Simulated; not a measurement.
# I on the O site in La₂O₃: how the atoms around it move

I on the O site in La₂O₃, a crystal with space group P3̄m1: neutral, in a supercell of 90 atoms whose total spin moment was set to 1 μB. The atoms were relaxed with PBEsol.

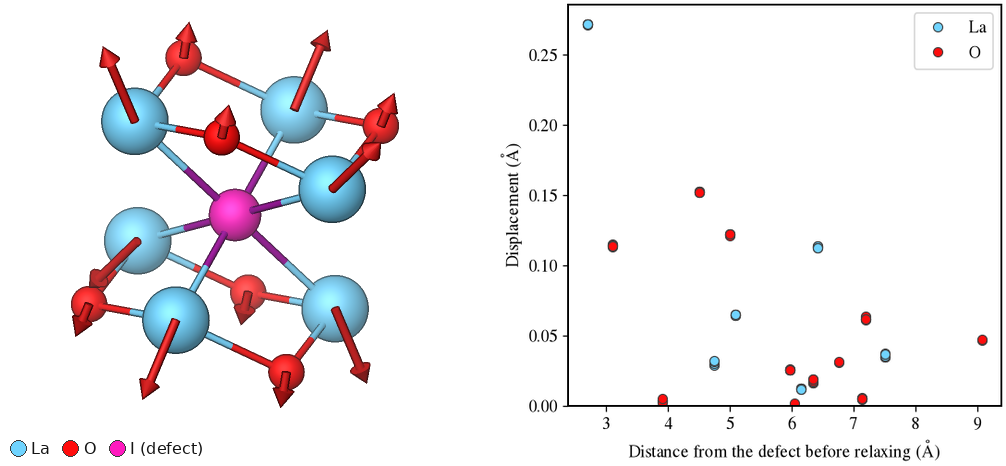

Left: the surroundings of the defect before relaxing, with arrows 6 times as long as the displacements. Right: how far each other atom moves.

The nearest neighbours of the I atom are six La. Their distance from it grows from 2.70 to 2.95 Å on average. The largest displacement of another atom is 0.27 Å; beyond 5.9 Å, half the shortest distance between a defect and its periodic image, no atom moves by more than 0.12 Å.

Run time: 3.9 min on 4 threads of Intel Xeon 6975P-C (Granite Rapids), shared host (relaxation of atoms, PBEsol, spin-polarised, La36IO53, 90 atoms, k-mesh 1×1×1, cutoff 420 eV).
